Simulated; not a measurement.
## Geometry relaxation of SiNH₆ClO

SiNH₆ClO, computed with RKS PBE0-D4/def2-SVP.

The input holds or restrains some coordinates. Figures and captions count atoms from 1; the log counts them from 0 in places.

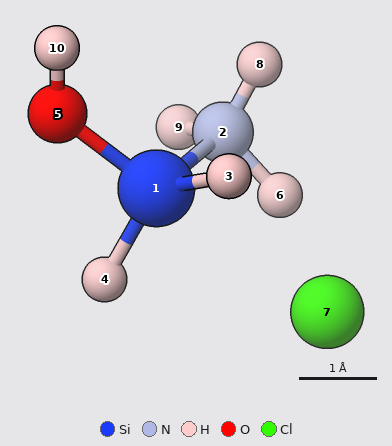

The starting structure (ball-and-stick view, seen at a tilt; atoms are numbered from 1 in the order of the input). Bond lengths as drawn: H–N 1.01 to 1.11 Å, H–O 0.95 Å, H–Si 1.44 to 1.45 Å, N–Si 1.86 Å and O–Si 1.63 Å.

## The input
```yaml
crystal:
  periodic: [false, false, false]
  atoms:
    - {symbol: Si, position_ang: [-0.455200, 0.357200, -0.559900]}
    - {symbol: N, position_ang: [0.531300, -0.503400, 0.760600]}
    - {symbol: H, position_ang: [0.532800, 1.088500, -1.322800]}
    - {symbol: H, position_ang: [-1.662000, 0.833400, 0.063400]}
    - {symbol: O, position_ang: [-1.073200, -0.865400, -1.437800]}
    - {symbol: H, position_ang: [0.763400, 0.411700, 1.345100]}
    - {symbol: Cl, position_ang: [0.601000, 2.152900, 1.476300]}
    - {symbol: H, position_ang: [1.391000, -0.952100, 0.463600]}
    - {symbol: H, position_ang: [-0.005400, -1.154800, 1.323200]}
    - {symbol: H, position_ang: [-0.623500, -1.368100, -2.111600]}
basis:
  gaussian: {orbitals: def2-SVP}
hamiltonian: {xc: pbe0, dispersion: d4}
relax: {f_tol: 0.04, max_steps: 150, escape_saddle: false, constraints: [{distance: [0, 6]}, {distance: [1, 5]}, {distance: [0, 1]}, {distance: [5, 6]}]}
```

Run on 4 threads of Arm Neoverse V2, 23 GiB of memory available, shared host.

Launch command:
```bash
dft run in.yaml --threads 4 --pin off --events-out ev --progress --plain --max-ram 9574MiB
```

## What the program printed
```
Functional definition: PBE0
  name "PBE0"
  cite "Adamo & Barone, J. Chem. Phys. 110, 6158 (1999) doi:10.1063/1.478522"
  cite "Perdew, Burke & Ernzerhof, Phys. Rev. Lett. 77, 3865 (1996) doi:10.1103/PhysRevLett.77.3865"
  parent pbe
  parameter a = 0.25
  parameter kappa = 0.804
  parameter beta = 0.06672455060314922
  exchange = (1 - a)*pbe_x(kappa = kappa, mu = beta*pi^2/3) + a*exact_x
  correlation = pbe_c(beta = beta)
965 factors; integrals over basis functions are off by at most 3.1e-4 eV
mean field evaluation 1: about -24009.9536 eV, gradient 5.9e1 eV
mean field evaluation 2: about -24005.1449 eV, gradient 7.7e1 eV
mean field evaluation 4: about -24016.1316 eV, gradient 2.4e0 eV
mean field evaluation 8: about -24016.1539 eV, gradient 3.3e-2 eV
mean field -24016.15395049 eV, -882.5773789467 hartree, gradient 2.9e-5 eV, S^2 0.000000; 0 other end points of the search recorded, 0 dependent functions left out
the calculation of the forces begins
reference -24016.15397357 eV, -882.5773797948 hartree; 26, 26 occupied and 68, 68 virtual orbitals, 965 factors
relax step   1: F+E_penalty+E_count = -24016.32060957 eV  Δ(F+E_penalty+E_count) = +0.000e0 eV  max|allowed force component| = 9.454e-1 eV/Å  Δτ_max = 0.0000 Å  (25 SCF iters, accepted)
  distance Si 0 - Cl 6 held at 2.913110 Å   reaction = +3.7000e-1 eV/Å
  distance N 1 - H 5 held at 1.110369 Å   reaction = -2.7075e-1 eV/Å
  distance Si 0 - N 1 held at 1.859445 Å   reaction = +1.8270e-1 eV/Å
  distance H 5 - Cl 6 held at 1.753672 Å   reaction = -1.2016e-1 eV/Å
these checks for a lower state are left out or cut short: starts, cluster_reference, orbital_swaps, neighbouring_geometries, increment
965 factors; integrals over basis functions are off by at most 3.2e-4 eV
mean field evaluation 16: about -24016.2117 eV, gradient 3.3e-2 eV
mean field -24016.22341518 eV, -882.5799317269 hartree, gradient 1.5e-5 eV, S^2 0.000000; 0 other end points of the search recorded, 0 dependent functions left out
the calculation of the forces begins
reference -24016.22343823 eV, -882.5799325741 hartree; 26, 26 occupied and 68, 68 virtual orbitals, 965 factors
relax step   2: F+E_penalty+E_count = -24016.38954929 eV  Δ(F+E_penalty+E_count) = -6.894e-2 eV  max|allowed force component| = 5.832e-1 eV/Å  Δτ_max = 0.0653 Å  (28 SCF iters, accepted)
  distance Si 0 - Cl 6 held at 2.913110 Å   reaction = +2.5551e-1 eV/Å
  distance N 1 - H 5 held at 1.110369 Å   reaction = -5.1065e-1 eV/Å
  distance Si 0 - N 1 held at 1.859445 Å   reaction = -1.0060e-1 eV/Å
  distance H 5 - Cl 6 held at 1.753672 Å   reaction = -1.2580e-1 eV/Å
these checks for a lower state are left out or cut short: starts, cluster_reference, orbital_swaps, neighbouring_geometries, increment
965 factors; integrals over basis functions are off by at most 3.2e-4 eV
mean field -24016.23960611 eV, -882.5805267328 hartree, gradient 1.7e-5 eV, S^2 0.000000; 0 other end points of the search recorded, 0 dependent functions left out
the calculation of the forces begins
reference -24016.23962916 eV, -882.5805275798 hartree; 26, 26 occupied and 68, 68 virtual orbitals, 965 factors
relax step   3: F+E_penalty+E_count = -24016.40553255 eV  Δ(F+E_penalty+E_count) = -1.598e-2 eV  max|allowed force component| = 2.856e-1 eV/Å  Δτ_max = 0.0485 Å  (28 SCF iters, accepted)
  distance Si 0 - Cl 6 held at 2.913110 Å   reaction = +1.2976e-1 eV/Å
  distance N 1 - H 5 held at 1.110369 Å   reaction = -5.7193e-1 eV/Å
  distance Si 0 - N 1 held at 1.859445 Å   reaction = -2.0158e-1 eV/Å
  distance H 5 - Cl 6 held at 1.753672 Å   reaction = -1.0755e-1 eV/Å
these checks for a lower state are left out or cut short: starts, cluster_reference, orbital_swaps, neighbouring_geometries, increment
965 factors; integrals over basis functions are off by at most 3.1e-4 eV
mean field evaluation 32: about -24016.2392 eV, gradient 1.9e-4 eV
mean field -24016.23918074 eV, -882.5805111006 hartree, gradient 9.3e-6 eV, S^2 0.000000; 0 other end points of the search recorded, 0 dependent functions left out
the calculation of the forces begins
reference -24016.23920353 eV, -882.5805119381 hartree; 26, 26 occupied and 68, 68 virtual orbitals, 965 factors
relax step   4: F+E_penalty+E_count = -24016.40527883 eV  Δ(F+E_penalty+E_count) = +2.537e-4 eV  max|allowed force component| = 7.848e-1 eV/Å  Δτ_max = 0.1310 Å  (29 SCF iters, rejected (line search))
  distance Si 0 - Cl 6 held at 2.913110 Å   reaction = +2.5117e-1 eV/Å
  distance N 1 - H 5 held at 1.110369 Å   reaction = -5.8437e-1 eV/Å
  distance Si 0 - N 1 held at 1.859445 Å   reaction = -8.7390e-2 eV/Å
  distance H 5 - Cl 6 held at 1.753672 Å   reaction = -1.6277e-1 eV/Å
these checks for a lower state are left out or cut short: starts, cluster_reference, orbital_swaps, neighbouring_geometries, increment
965 factors; integrals over basis functions are off by at most 3.1e-4 eV
mean field -24016.25287855 eV, -882.5810144857 hartree, gradient 1.8e-5 eV, S^2 0.000000; 0 other end points of the search recorded, 0 dependent functions left out
the calculation of the forces begins
reference -24016.25290149 eV, -882.5810153288 hartree; 26, 26 occupied and 68, 68 virtual orbitals, 965 factors
relax step   5: F+E_penalty+E_count = -24016.41888127 eV  Δ(F+E_penalty+E_count) = -1.335e-2 eV  max|allowed force component| = 7.363e-2 eV/Å  Δτ_max = 0.0642 Å  (28 SCF iters, accepted)
  distance Si 0 - Cl 6 held at 2.913110 Å   reaction = +8.3552e-2 eV/Å
  distance N 1 - H 5 held at 1.110369 Å   reaction = -5.4020e-1 eV/Å
  distance Si 0 - N 1 held at 1.859445 Å   reaction = -1.5059e-1 eV/Å
  distance H 5 - Cl 6 held at 1.753672 Å   reaction = -1.0007e-1 eV/Å
these checks for a lower state are left out or cut short: starts, cluster_reference, orbital_swaps, neighbouring_geometries, increment
965 factors; integrals over basis functions are off by at most 3.2e-4 eV
mean field -24016.25580662 eV, -882.5811220903 hartree, gradient 1.6e-5 eV, S^2 0.000000; 0 other end points of the search recorded, 0 dependent functions left out
the calculation of the forces begins
reference -24016.25582946 eV, -882.5811229298 hartree; 26, 26 occupied and 68, 68 virtual orbitals, 965 factors
relax step   6: F+E_penalty+E_count = -24016.42174337 eV  Δ(F+E_penalty+E_count) = -2.862e-3 eV  max|allowed force component| = 5.406e-2 eV/Å  Δτ_max = 0.0800 Å  (28 SCF iters, accepted)
  distance Si 0 - Cl 6 held at 2.913110 Å   reaction = +9.7949e-2 eV/Å
  distance N 1 - H 5 held at 1.110369 Å   reaction = -5.4948e-1 eV/Å
  distance Si 0 - N 1 held at 1.859445 Å   reaction = -1.3855e-1 eV/Å
  distance H 5 - Cl 6 held at 1.753672 Å   reaction = -1.0687e-1 eV/Å
these checks for a lower state are left out or cut short: starts, cluster_reference, orbital_swaps, neighbouring_geometries, increment
965 factors; integrals over basis functions are off by at most 3.2e-4 eV
mean field -24016.25642441 eV, -882.5811447937 hartree, gradient 1.7e-5 eV, S^2 0.000000; 0 other end points of the search recorded, 0 dependent functions left out
the calculation of the forces begins
reference -24016.25644727 eV, -882.5811456339 hartree; 26, 26 occupied and 68, 68 virtual orbitals, 965 factors
relax step   7: F+E_penalty+E_count = -24016.42243996 eV  Δ(F+E_penalty+E_count) = -6.966e-4 eV  max|allowed force component| = 3.459e-2 eV/Å  Δτ_max = 0.0105 Å  (29 SCF iters, accepted)
  distance Si 0 - Cl 6 held at 2.913110 Å   reaction = +8.6603e-2 eV/Å
  distance N 1 - H 5 held at 1.110369 Å   reaction = -5.2103e-1 eV/Å
  distance Si 0 - N 1 held at 1.859445 Å   reaction = -1.1998e-1 eV/Å
  distance H 5 - Cl 6 held at 1.753672 Å   reaction = -1.0661e-1 eV/Å
965 factors; integrals over basis functions are off by at most 3.2e-4 eV
mean field evaluation 64: about -24016.2437 eV, gradient 1.5e-1 eV
```

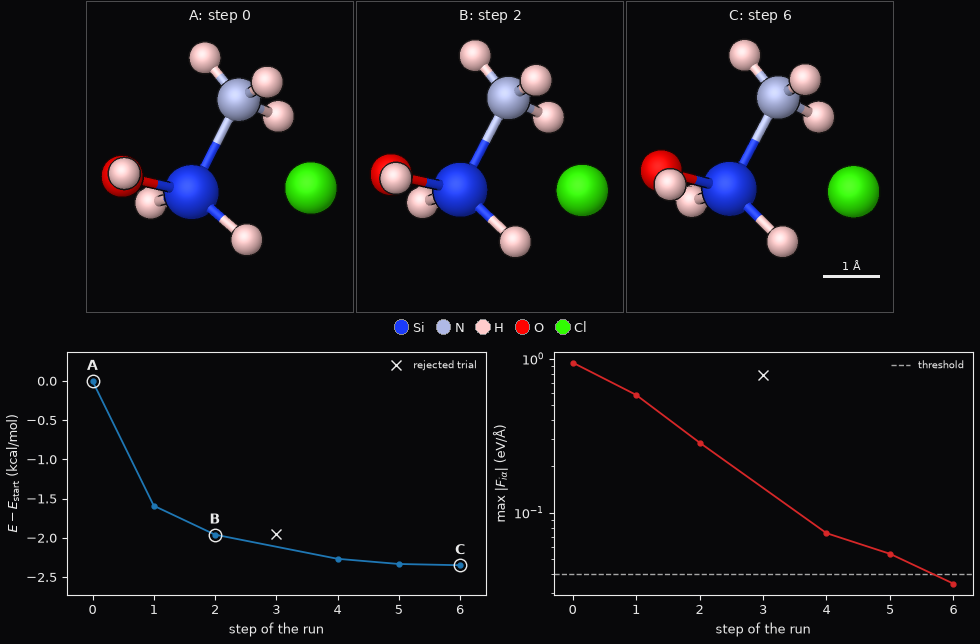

Frames of the restrained relaxation (ball-and-stick view, seen at a tilt) above the curves, on which the letters mark them (the first geometry is step 0 here and step 1 in the log).

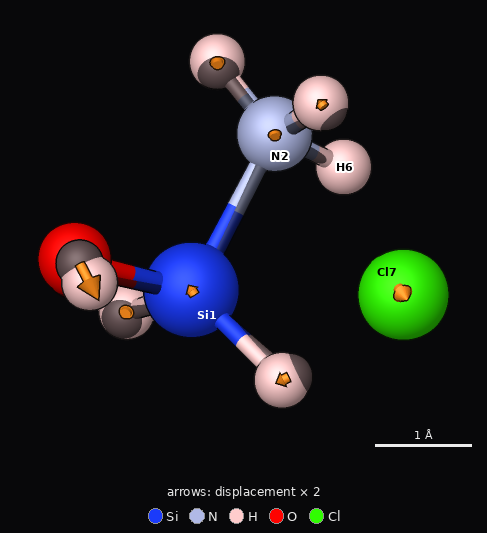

Start (faint) and end (solid) with the displacements as orange arrows, magnified 2 times (ball-and-stick view, seen at a tilt). The two geometries are laid on each other by the best rigid fit. The energy falls by 2.35 kcal/mol in 6 geometry steps. Largest force component: 0.95 eV/Å at the start, 0.035 eV/Å at the end. The line search rejected the trial step at point 3 (counted from 0) and went back. H10 moves most after the best rigid fit: 0.23 Å. Largest moves by element: H 0.23 Å, O 0.13 Å, Cl 0.12 Å, Si 0.07 Å, N 0.06 Å. Among the contacts that change: Si1–O5 1.627 → 1.671 Å, Si1–H3 1.447 → 1.478 Å, Si1–H4 1.439 → 1.470 Å, O5–H10 0.953 → 0.961 Å. Among the angles that change: Si1–O5–H10 126.8° → 117.0°, H4–Si1–O5 99.4° → 105.3°, H3–Si1–H4 129.3° → 124.5°. (Atoms are counted from 1 in the order of the input.)

```
mean field -24016.25642441 eV, -882.5811447937 hartree, gradient 1.7e-5 eV, S^2 0.000000; 1 other end points of the search recorded, 0 dependent functions left out
the calculation of the forces begins
reference -24016.25644727 eV, -882.5811456339 hartree; 26, 26 occupied and 68, 68 virtual orbitals, 965 factors
Total energy: -24016.42246282 eV, -882.5872465928 hartree
Atom 0 at    -0.478924     0.301059    -0.529444 Å, force    -0.057062     0.096473     0.004603 eV/Å
Atom 1 at     0.513043    -0.515607     0.814652 Å, force    -0.026062    -0.498538    -0.162907 eV/Å
Atom 2 at     0.456994     1.088951    -1.358018 Å, force    -0.002402     0.001461     0.002335 eV/Å
Atom 3 at    -1.668755     0.852571     0.134599 Å, force    -0.001172     0.008535    -0.011758 eV/Å
Atom 4 at    -1.036743    -0.985025    -1.438109 Å, force     0.034129     0.007205    -0.020613 eV/Å
Atom 5 at     0.762862     0.426937     1.345802 Å, force     0.116306     0.339990     0.248979 eV/Å
Atom 6 at     0.670094     2.177831     1.379401 Å, force    -0.034503     0.055485    -0.056262 eV/Å
Atom 7 at     1.359156    -0.990826     0.496888 Å, force     0.001372    -0.007016     0.005129 eV/Å
Atom 8 at    -0.026776    -1.160851     1.394623 Å, force    -0.006540     0.004892    -0.006304 eV/Å
Atom 9 at    -0.550752    -1.195139    -2.240294 Å, force    -0.024067    -0.008487    -0.003202 eV/Å
Dipole moment:     0.114519    -1.336867    -0.524347 e Å
```

## Trajectory as extended XYZ (Å, eV, eV/Å), 7 frames, from step=1 to step=7
```
10
Properties=species:S:1:pos:R:3:forces:R:3 step=1 energy=-24016.32061
Si   -0.4552    0.3572   -0.5599    0.3832   0.1447   0.7281
N     0.5313   -0.5034    0.7606    0.0114  -0.1519   0.0485
H     0.5328    1.0885   -1.3228    0.3552   0.4430  -0.3427
H    -1.6620    0.8334    0.0634   -0.3999   0.5142   0.3542
O    -1.0732   -0.8654   -1.4378   -0.6635  -0.9454  -0.6268
H     0.7634    0.4117    1.3451    0.0519   0.3238   0.1609
Cl    0.6010    2.1529    1.4763   -0.0315   0.1129  -0.0845
H     1.3910   -0.9521    0.4636    0.2220  -0.1592  -0.1417
H    -0.0054   -1.1548    1.3232   -0.1804  -0.2491   0.1270
H    -0.6235   -1.3681   -2.1116    0.2516  -0.0331  -0.2230
10
Properties=species:S:1:pos:R:3:forces:R:3 step=2 energy=-24016.38955
Si   -0.4683    0.3274   -0.5423    0.2157   0.3428   0.1373
N     0.5286   -0.5144    0.7825   -0.0847  -0.4464  -0.0589
H     0.5101    1.1126   -1.3086    0.0609   0.0969  -0.1017
H    -1.6681    0.8637    0.0992   -0.0655   0.1054   0.0928
O    -1.0673   -0.8942   -1.4673   -0.3587  -0.5832  -0.2857
H     0.7571    0.4208    1.3357    0.1248   0.3900   0.2586
Cl    0.6254    2.1668    1.4342   -0.0240   0.0474  -0.0308
H     1.3893   -0.9680    0.4775    0.0294  -0.0395  -0.0484
H    -0.0056   -1.1642    1.3596   -0.0228  -0.0696   0.0185
H    -0.6012   -1.3506   -2.1704    0.1249   0.1563   0.0183
10
Properties=species:S:1:pos:R:3:forces:R:3 step=3 energy=-24016.40553
Si   -0.4690    0.3168   -0.5378    0.0178   0.2660  -0.0881
N     0.5222   -0.5160    0.7969   -0.0170  -0.5495  -0.1492
H     0.4896    1.1239   -1.3252   -0.0298  -0.0537   0.0107
H    -1.6607    0.8707    0.1236    0.0269  -0.0302  -0.0335
O    -1.0577   -0.9251   -1.4690   -0.1315  -0.2856  -0.0946
H     0.7622    0.4243    1.3366    0.1142   0.3935   0.2796
Cl    0.6356    2.1714    1.4182   -0.0088   0.0433  -0.0265
H     1.3762   -0.9808    0.4833   -0.0286  -0.0060   0.0077
H    -0.0134   -1.1626    1.3801    0.0116   0.0119  -0.0357
H    -0.5849   -1.3227   -2.2066    0.0451   0.2103   0.1297
10
Properties=species:S:1:pos:R:3:forces:R:3 step=4 energy=-24016.40528 accepted=F
Si   -0.4656    0.2949   -0.5389   -0.1104   0.3445   0.2379
N     0.5285   -0.5190    0.8053   -0.1597  -0.4865  -0.1902
H     0.4851    1.0826   -1.3502   -0.0161  -0.0495  -0.0685
H    -1.6553    0.8556    0.1141    0.0127   0.0514   0.0565
O    -1.0665   -0.9765   -1.4258   -0.3080   0.0865   0.4712
H     0.7371    0.4276    1.3471    0.2030   0.3666   0.2765
Cl    0.6455    2.1784    1.3857   -0.0259   0.0282  -0.0512
H     1.3901   -0.9780    0.5058   -0.0035   0.0263   0.0151
H    -0.0219   -1.1738    1.3626    0.0205  -0.0456   0.0376
H    -0.5768   -1.1919   -2.2057    0.3872  -0.3219  -0.7848
10
Properties=species:S:1:pos:R:3:forces:R:3 step=5 energy=-24016.41888
Si   -0.4729    0.3106   -0.5360   -0.0426   0.1346  -0.0421
N     0.5212   -0.5152    0.8010   -0.0437  -0.5226  -0.1416
H     0.4810    1.1063   -1.3397   -0.0402  -0.0502  -0.0157
H    -1.6615    0.8702    0.1242    0.0126  -0.0128  -0.0157
O    -1.0571   -0.9611   -1.4443    0.0179  -0.0445  -0.0457
H     0.7594    0.4248    1.3419    0.1254   0.3625   0.2620
Cl    0.6446    2.1736    1.4048   -0.0175   0.0523  -0.0423
H     1.3732   -0.9837    0.4879   -0.0200   0.0064   0.0020
H    -0.0194   -1.1643    1.3762    0.0074   0.0006  -0.0098
H    -0.5683   -1.2614   -2.2160    0.0007   0.0736   0.0489
10
Properties=species:S:1:pos:R:3:forces:R:3 step=6 energy=-24016.42174
Si   -0.4827    0.2964   -0.5239   -0.0028   0.1643  -0.0901
N     0.5165   -0.5172    0.8167   -0.0968  -0.5130  -0.1691
H     0.4551    1.0802   -1.3546    0.0011   0.0135   0.0139
H    -1.6747    0.8539    0.1302    0.0024  -0.0066   0.0252
O    -1.0433   -0.9793   -1.4439    0.0391  -0.0422  -0.0193
H     0.7610    0.4280    1.3455    0.1356   0.3564   0.2608
Cl    0.6736    2.1793    1.3745   -0.0435   0.0382  -0.0513
H     1.3648   -0.9897    0.5006   -0.0046   0.0006  -0.0033
H    -0.0238   -1.1632    1.3953    0.0098  -0.0039   0.0142
H    -0.5462   -1.1884   -2.2402   -0.0404  -0.0073   0.0190
10
Properties=species:S:1:pos:R:3:forces:R:3 step=7 energy=-24016.42244
Si   -0.4789    0.3011   -0.5294   -0.0571   0.0965   0.0046
N     0.5130   -0.5156    0.8147   -0.0261  -0.4985  -0.1629
H     0.4570    1.0890   -1.3580   -0.0024   0.0015   0.0023
H    -1.6688    0.8526    0.1346   -0.0012   0.0085  -0.0118
O    -1.0367   -0.9850   -1.4381    0.0341   0.0072  -0.0206
H     0.7629    0.4269    1.3458    0.1163   0.3400   0.2490
Cl    0.6701    2.1778    1.3794   -0.0345   0.0555  -0.0563
H     1.3592   -0.9908    0.4969    0.0014  -0.0070   0.0051
H    -0.0268   -1.1609    1.3946   -0.0065   0.0049  -0.0063
H    -0.5508   -1.1951   -2.2403   -0.0241  -0.0085  -0.0032
```

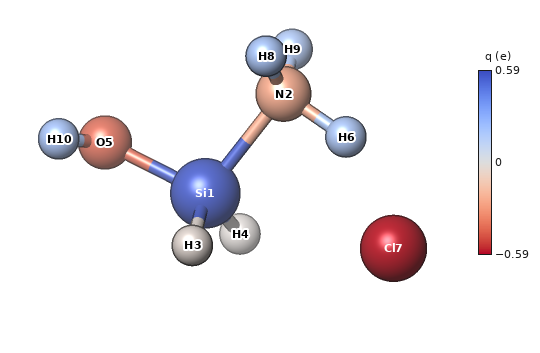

Mulliken charges, as the colour of each atom (ball-and-stick view, seen at a tilt; atoms are numbered from 1 in the order of the input). By element: Si +0.55, N −0.24, H −0.03 to +0.20, O −0.42 and Cl −0.56 e.

## Key numbers

- outcome: converged under the restraints of the input
- total energy: −24016.4225 eV
- mean-field energy: −24016.2564 eV
- dispersion energy: −0.1660 eV
- SCF solution under orbital rotations: stable
- largest force (length of the vector) at the end, held atoms and coordinates included: 0.525 eV/Å
- dipole moment: 6.92 D
- wall time: 9 s (CPU time 32 s)
- peak memory: 0.2 GiB
